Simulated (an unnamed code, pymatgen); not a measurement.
# Lattice constants of ThGa₂: measured and computed

ThGa₂, tetragonal, space group I4₁/amd (No. 141); a = 4.247 Å and c = 14.701 Å, as measured (Journal of the Less-Common Metals 104, 15 (1984)). The cell and the atoms were relaxed at zero pressure with five functionals in the unnamed code.

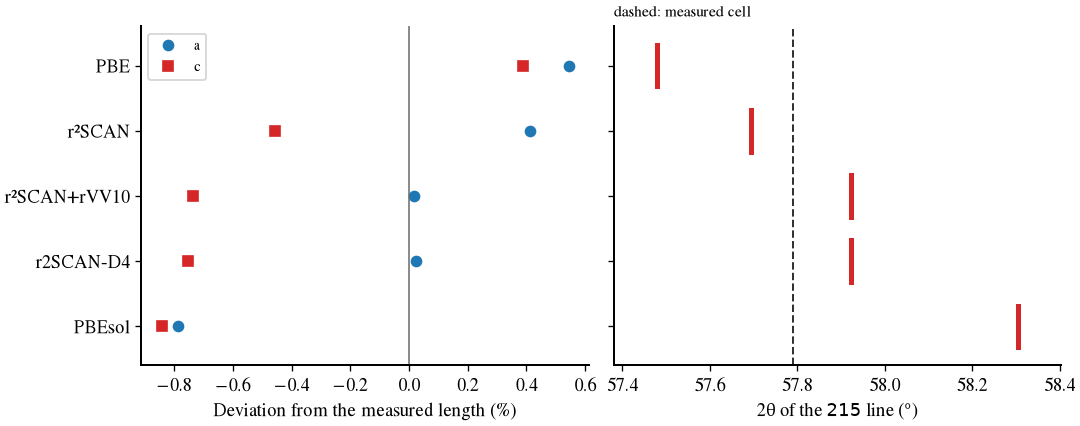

r²SCAN comes closest to the measured volume (+0.4 %); PBEsol gives the smallest cell (−2.4 %) and PBE the largest (+1.5 %). The dispersion correction in r²SCAN+rVV10 makes the cell's volume 1.1 % smaller than with r²SCAN alone. In a powder pattern that matters: with Cu Kα radiation (1.5418 Å) the (215) line stands at 57.79° for the measured cell and between 57.48° and 58.30° for the computed ones. The computed cells leave out thermal expansion and zero-point motion, which usually make a real cell slightly larger; the temperature of the measurement isn't recorded.

```
  functional  a (Å)   c (Å)  volume (%)
    measured  4.247  14.701            
      PBEsol  4.214  14.577        −2.4
   r2SCAN-D4  4.248  14.590        −0.7
r²SCAN+rVV10  4.248  14.593        −0.7
      r²SCAN  4.264  14.634        +0.4
         PBE  4.270  14.758        +1.5
```

Run times and hardware (ThGa2), all on 2 threads of Arm Neoverse N1, shared host:

| program | run | level | atoms | k-mesh | cutoff | wall time |
| --- | --- | --- | --- | --- | --- | --- |
| pymatgen | X-ray powder pattern | – | – | – | – | 2.2 s |
| unnamed code | cell relaxation | PBEsol | 6 | 11×11×11 | 420 eV | 3.8 min |
| unnamed code | cell relaxation | r2SCAN | 6 | 11×11×11 | 500 eV | 8 min |
| unnamed code | cell relaxation | r2SCAN-D4 | 6 | 11×11×11 | 500 eV | 7.8 min |
| unnamed code | cell relaxation | r2SCAN+rVV10 | 6 | 11×11×11 | 500 eV | 7.6 min |
| unnamed code | cell relaxation | PBE | 6 | 11×11×11 | 420 eV | 3.7 min |
